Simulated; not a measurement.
# SiC: band gap by functional

Moissanite 3C (SiC), cubic, space group F4̄3m (No. 216); a = 4.358 Å. Every run used the same cell, in the unnamed code. The cell is the measured one.

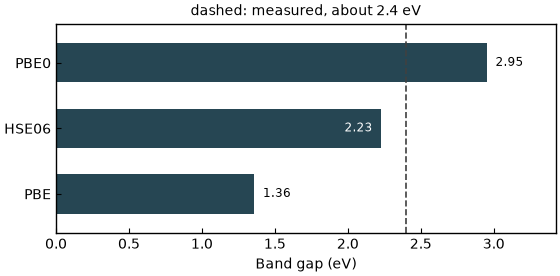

PBE gives the smallest gap, 1.36 eV, and PBE0 the largest, 2.95 eV. Beside the measured gap of about 2.4 eV, PBE lies 43 % too low and PBE0 23 % too high. All place the valence top at Γ and the conduction bottom at X.

Unless a measurement is named, the values are calculated.

Wall times in the study that this comes from, which may hold more runs than are used here (unnamed code, PBE, SiC, 2 atoms, cutoff 420 eV), all on 4 threads of Arm Neoverse V2, shared host:

| run | k-mesh | dense mesh | wall time |
| --- | --- | --- | --- |
| SCF | 8×8×8 | – | 0.74 s |
| SCF | 10×10×10 | – | 0.41 s |
| SCF, dense-mesh levels and bands, from a saved state | 10×10×10 | 16×16×16 | 0.96 s |
| SCF and states at listed k-points, from a saved state | 10×10×10 | – | 0.74 s |
